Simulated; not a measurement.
**Single-point calculation of Au**

- system: Au (Cmcm, 2 atoms in the cell)
- method: DFT, PBEsol, PAW with the program's default frozen-core files, scalar-relativistic, no spin polarisation

The structure derives from a Materials Project entry. It belongs to a series of runs on one base structure; here: shortest bond scaled by 1, PAW files. Figures and captions count atoms from 1; the log counts them from 0 in places.

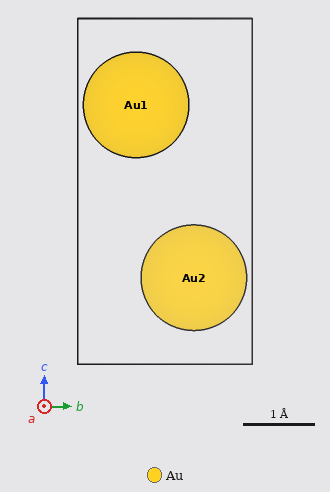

**Figure 1.** The input geometry (spheres-only view of the cell of the calculation, along the a axis; atoms are numbered from 1 in the order of the input). An atom can appear more than once, as a periodic image.

**The input**
```yaml
crystal:
  lattice:
    - [1.411309965, -2.555933025, 0.0]
    - [1.411309965, 2.555933025, 0.0]
    - [0.0, 0.0, 4.89316961]
  atoms:
    - { symbol: Au, position: [0.66532797, 0.33467203, 0.75] }
    - { symbol: Au, position: [0.33467203, 0.66532797, 0.25] }
kpoints:
  mp_grid: { grid: [12, 12, 6] }
scf:
  occupations: { method: fermi_dirac, width: 0.05 }
hamiltonian:
  xc: pbesol
  pseudopotentials: { kind: paw }
output:
  forces: true
  stress: true
  eigenvalues: true
  populations: true
  write_density: true
  write_potential: true
  elf: true
  volumetric_format: npy
```

Machine: 1 thread of Arm Neoverse V1, 112 GiB of memory available, shared host.

Command:
```bash
dft run input.yaml --threads 1 --pin off --max-ram 2048MiB --backend cpu --events-out ev --progress --plain --runs-dir out
```

**The program's output**
```
Engine: dft, aarch64-unknown-linux-gnu
Pseudopotentials: kind: paw
Pseudopotential: Au, paw, valence charge 19, recommended cutoff 420 eV (normal), Au.paw
Functional definition: PBEsol
  exchange = pbesol_x
  correlation = pbesol_c
Crystal: 2 atoms, lattice volume = 35.301 Å³
Basis set: ecut = 420 eV, 693 PW (Γ), exchange–correlation on 40×40×72 points (8 copies of the dense FFT grid, shifted against one another)
Bands: 23, of which v1, the nominal top of the filled ones, is band 19 counted from 1 (18 counted from 0)
Symmetry: 8 space group operations
Space group: Cmcm (ITA 63), of the structure as read, at distance tolerance 3.3e-5 Å
k-points: 172 of 864
Non-local potential: Au, projectors of the file, l = 0: 3, l = 1: 2, l = 2: 2, l = 3: 1
PAW form: soft (Blöchl's): semilocal exchange-correlation on the pseudo side does not see the compensation charge
PAW frozen core: Au, regenerated for the run's functional, and the local potential with it (the file was generated under x = pbe(κ = 0.804, μ = 0.2195149727645171), c = pbe(β = 0.06672455060314922))
PAW one-centre angular grid: Au, 590 points (default); XC on 64 Gauss nodes
Initial density: superposition of atomic densities (neutral atoms: chi_scale 0, normalization atom), corrected by the library's trained network
Initial wavefunctions: pseudopotential atomic-orbital guess
Functional: x = pbesol(κ = 0.804, μ = 0.12345679012345678), c = pbesol(β = 0.046)
SCF iter   1: F=—  HF=-26014.158004 eV  |F-HF|=—  |Δ(HF+E_count)|=         —  Δρ=6.83e-3  dr2=1.51e-2  ethr=1.77e-3  ⟨swp⟩=4.7  Hψ=14956  notcnv=0
preconditioner: auto → Kerker (q_TF=auto, 2.762 Å⁻¹)  [metal: Δε(μ)=0.012 eV  Ē_g=10.686 eV  σ=0.050 eV  W_gap=0.06  n_scr=10 (ndim 8)  ℏωp=29.3 eV  f_vac=0.000  D(μ)=0.75/eV (n_scr^D=2)]
SCF iter   2: F=—  HF=-26014.155238 eV  |F-HF|=—  |Δ(HF+E_count)|=   2.77e-3  Δρ=2.97e-3  dr2=2.55e-3  ethr=3.97e-5  ⟨swp⟩=2.2  Hψ=7245  notcnv=0
SCF iter   3: F=—  HF=-26014.154544 eV  |F-HF|=—  |Δ(HF+E_count)|=   6.94e-4  Δρ=6.90e-4  dr2=8.91e-5  ethr=6.71e-6  ⟨swp⟩=2.0  Hψ=5324  notcnv=0
SCF iter   4: F=—  HF=-26014.154553 eV  |F-HF|=—  |Δ(HF+E_count)|=   9.14e-6  Δρ=1.19e-4  dr2=2.77e-6  ethr=2.35e-7  ⟨swp⟩=2.3  Hψ=6601  notcnv=0
SCF iter   5: F=—  HF=-26014.154553 eV  |F-HF|=—  |Δ(HF+E_count)|=   3.76e-7  Δρ=2.73e-5  dr2=2.98e-7  ethr=7.28e-9  ⟨swp⟩=2.5  Hψ=6748  notcnv=0
SCF iter   6: F=-26014.154553 eV  HF=-26014.154553 eV  |F-HF|=9.57e-10  |Δ(HF+E_count)|=   4.28e-8  Δρ=4.97e-6  dr2=7.68e-9  ethr=2.63e-10  ⟨swp⟩=7.6  Hψ=22823  notcnv=0
SCF 1 converged in 6 iterations: F = -26014.154553 eV  dr2 = 7.68e-9
  greatest PAW one-centre occupation: 1.001 electrons in one spin orbital (limit 2), on the Au atom at site 1 (counted from 0), in its partial waves of l = 0
```

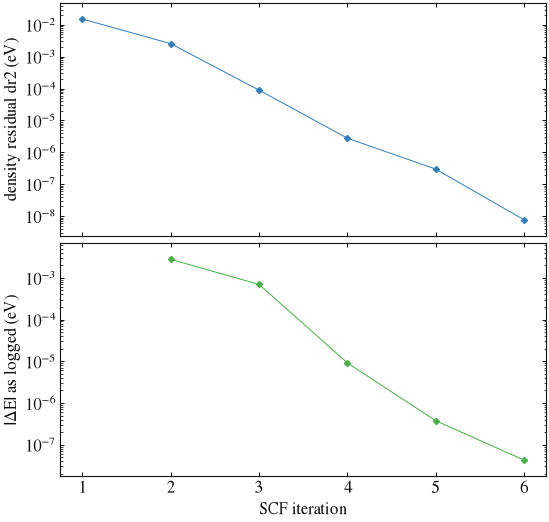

**Figure 2.** Convergence of the self-consistent field: density residual dr2 and size of the energy change against the SCF iteration. The residual falls at every step.

```
SCF converged after 6 iterations
Free energy (F): -26014.154553 eV
Harris-Foulkes:  -26014.154553 eV  (|F-HF|=9.57e-10)
Internal energy: -26014.148568 eV  (E = F + TS)
E sigma→0 (E₀):  -26014.151561 eV
Entropy (-TS):   -0.005985 eV (-2.993 meV/atom)
Fermi energy:    19.433294 eV
--- Per-component energies (eV) ---
  E_band       = -451.602141
  E_kinetic    = 1207.911914
  E_local      = -3520.265160  (includes V_loc(G=0)·N_el)
  E_nonlocal   = 155.398441
  E_hartree    = 1490.429490
  E_xc         = -452.429625
  E_vxc        = -548.229715  (∫ρ·V_xc dr)
  E_paw        = -19131.455134  (= ΣΔE_a)
  E_vpaw       = -727.277517  (= ΣTr[D̂ρ^β])
  E_aug_tail   = 0.002758  (compensation charges beyond the density's cutoff)
  E_ewald      = -5764.360211
  E_core_change = 0.618958  (= ΣΔE_core)
  E_smearing   = -0.005985  (= −TS)
  E_closure    = 0.000000  (closes the sum)
  Σ components = -26014.154553   (vs F -26014.154553, Δ=0.00e0)
--- Forces (eV/Å), atoms counted from 1 ---
  atom   1  Au     0.00000000     0.00642582     0.00000000
  atom   2  Au     0.00000000    -0.00642582    -0.00000000
  max |Σ_I F_I| component: 8.67e-19 eV/Å
--- Stress (GPa, compression-positive) ---
       -4.977422       0.000000      -0.000000
        0.000000      -5.513470       0.000000
       -0.000000       0.000000      -5.198350
  P = ⅓ Tr σ = -5.2297 GPa (-52.297 kbar)
--- Band table (eV; the first three rows and the last of 172) ---
  k-point 0: bands = ["-85.8778", "-85.8699", "-37.3424", "-37.2217", "-37.2045", "-37.1992", "-37.1809", "-37.1749", "9.9229", "12.3357", "14.7466", "14.7960", "15.1349", "15.3808", "15.6346", "16.0264", "16.1896", "17.3294", "17.3981", "18.3683", "21.8827", "33.9304", "34.9030"]
  k-point 1: bands = ["-85.8773", "-85.8704", "-37.3313", "-37.2202", "-37.2030", "-37.2007", "-37.1861", "-37.1825", "10.1400", "12.3103", "14.7051", "14.7681", "15.0739", "15.3303", "15.5752", "16.1659", "16.3429", "17.1603", "17.2870", "17.3673", "23.5314", "33.4391", "35.1061"]
  k-point 2: bands = ["-85.8758", "-85.8719", "-37.3009", "-37.2173", "-37.2161", "-37.2048", "-37.1984", "-37.1868", "10.7453", "12.1235", "14.6430", "14.7477", "14.9363", "15.2828", "15.4423", "15.6031", "16.4996", "16.6694", "17.1363", "17.2460", "26.4669", "32.2917", "34.4454"]
  k-point 171: bands = ["-85.8672", "-85.8672", "-37.3585", "-37.3585", "-37.2443", "-37.2443", "-37.2258", "-37.2258", "12.6870", "12.6870", "13.7400", "13.7400", "16.3379", "16.3379", "17.1358", "17.1358", "17.7313", "17.7313", "19.7279", "19.7279", "22.9411", "22.9411", "32.0695"]
--- Löwdin populations: 2 sites ---
  site symbol       q [e]
     0     Au     18.8392
     1     Au     18.8392
  spilling = 0.008465 (of n_electrons = 38.000000)
```

**File populations.tsv**
```
# site	symbol	l	j	q
# orbitals = lowdin
# n_electrons = 38.000000
# spilling = 0.008465
0	Au	0_5S	-	1.995074
0	Au	0_6S	-	1.101516
0	Au	1_5P	-	5.998666
0	Au	2_5D	-	9.743906
1	Au	0_5S	-	1.995074
1	Au	0_6S	-	1.101516
1	Au	1_5P	-	5.998666
1	Au	2_5D	-	9.743906
```

**File rho_z.tsv**
```
# z_ang	rho[e/angstrom^3]
# format = dft-planar-average/11
# lattice	1.411309965	-2.555933025	0.000000000
# lattice	1.411309965	2.555933025	0.000000000
# lattice	0.000000000	0.000000000	4.893169610
# sites	2
# site	79	1.411309965	-0.845134437	3.669877207
# site	79	1.411309965	0.845134437	1.223292403
0.000000	2.168221e-1
0.135921	2.361075e-1
0.271843	2.959940e-1
0.407764	4.321994e-1
0.543686	6.929349e-1
0.679607	1.069627e0
0.815528	1.508529e0
0.951450	1.929907e0
1.087371	2.238129e0
1.223292	2.352315e0
1.359214	2.238129e0
1.495135	1.929907e0
1.631057	1.508529e0
1.766978	1.069627e0
1.902899	6.929349e-1
2.038821	4.321994e-1
2.174742	2.959940e-1
2.310663	2.361075e-1
2.446585	2.168221e-1
2.582506	2.361075e-1
2.718428	2.959940e-1
2.854349	4.321994e-1
2.990270	6.929349e-1
3.126192	1.069627e0
3.262113	1.508529e0
3.398034	1.929907e0
3.533956	2.238129e0
3.669877	2.352315e0
3.805799	2.238129e0
3.941720	1.929907e0
4.077641	1.508529e0
4.213563	1.069627e0
4.349484	6.929349e-1
4.485405	4.321994e-1
4.621327	2.959940e-1
4.757248	2.361075e-1
```

**File v_z.tsv**
```
# z_ang	v_es[eV]	v_tot[eV]
# format = dft-planar-average/11
# xc	pbesol
# density_cutoff_ev	1680
# datasets	Au=:simpson_from_first_knot:soft:shift=-1073664
# lattice	1.411309965	-2.555933025	0.000000000
# lattice	1.411309965	2.555933025	0.000000000
# lattice	0.000000000	0.000000000	4.893169610
# sites	2
# site	79	1.411309965	-0.845134437	3.669877207
# site	79	1.411309965	0.845134437	1.223292403
0.000000	2.073008e1	1.100447e1
0.135921	2.035843e1	1.045863e1
0.271843	1.904174e1	8.619020e0
0.407764	1.648436e1	5.222178e0
0.543686	1.301036e1	6.882301e-1
0.679607	9.415415e0	-4.043135e0
0.815528	6.353301e0	-8.156399e0
0.951450	4.134636e0	-1.120387e1
1.087371	2.822566e0	-1.303716e1
1.223292	2.392220e0	-1.364386e1
1.359214	2.822566e0	-1.303716e1
1.495135	4.134636e0	-1.120387e1
1.631057	6.353301e0	-8.156399e0
1.766978	9.415415e0	-4.043135e0
1.902899	1.301036e1	6.882301e-1
2.038821	1.648436e1	5.222178e0
2.174742	1.904174e1	8.619020e0
2.310663	2.035843e1	1.045863e1
2.446585	2.073008e1	1.100447e1
2.582506	2.035843e1	1.045863e1
2.718428	1.904174e1	8.619020e0
2.854349	1.648436e1	5.222178e0
2.990270	1.301036e1	6.882301e-1
3.126192	9.415415e0	-4.043135e0
3.262113	6.353301e0	-8.156399e0
3.398034	4.134636e0	-1.120387e1
3.533956	2.822566e0	-1.303716e1
3.669877	2.392220e0	-1.364386e1
3.805799	2.822566e0	-1.303716e1
3.941720	4.134636e0	-1.120387e1
4.077641	6.353301e0	-8.156399e0
4.213563	9.415415e0	-4.043135e0
4.349484	1.301036e1	6.882301e-1
4.485405	1.648436e1	5.222178e0
4.621327	1.904174e1	8.619020e0
4.757248	2.035843e1	1.045863e1
```

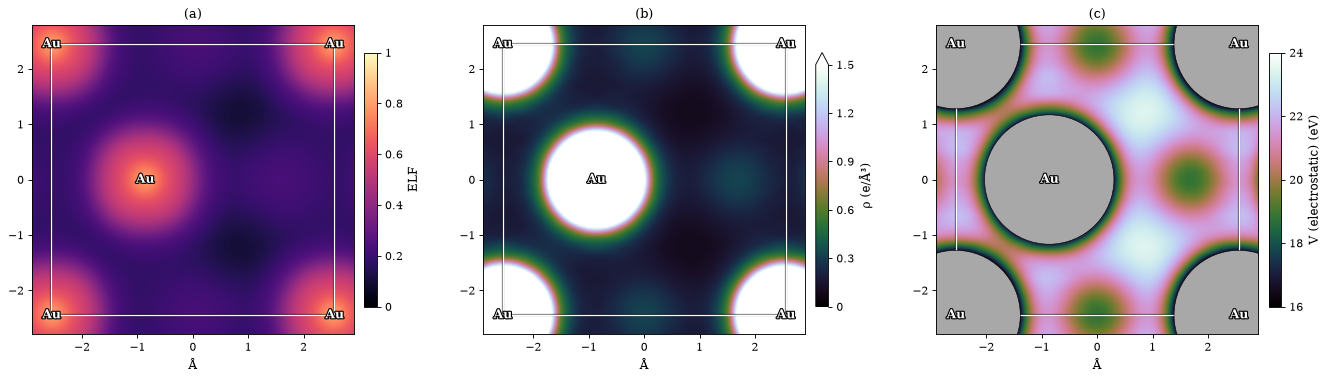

**Figure 3.** (a) electron localisation function; (b) valence charge density (pseudo); (c) electrostatic potential (local pseudopotential plus Hartree) felt by an electron on the (100) plane of the conventional cell. Grey discs, where drawn, cover atomic cores. The section cuts through Au sites. Au–Au (2.97 Å): ρ at the midpoint is about 0.25 e/Å³; the ELF is about 0.20 at the midpoint; no shared electron pair. Away from the nuclei the density in this plane falls to 0.1 e/Å³ at its lowest. The strong features right at Au lie inside the PAW spheres (semicore, d or f shells) and say nothing about bonding. Outside the cores the potential energy rises away from the atoms and is highest about 2.0 Å from the nearest atoms; outside the discs it spans about 7 eV, and its zero is arbitrary. The fields are those of the smooth PAW valence density.

**Summary**

- outcome: converged
- space group (tolerance 0.01 Å): Cmcm (63)
- electrons treated: 38
- free energy: −26014.1546 eV
- Fermi energy: 19.433 eV
- pressure: −5.23 GPa
- largest force (length of the vector): 0.006 eV/Å
- wall time: 10 s
- peak memory: 0.37 GiB

Spin–orbit coupling is left out, which matters for Au. The cell is under a tension of 5.2 GPa at this level, so it is not at its equilibrium volume.
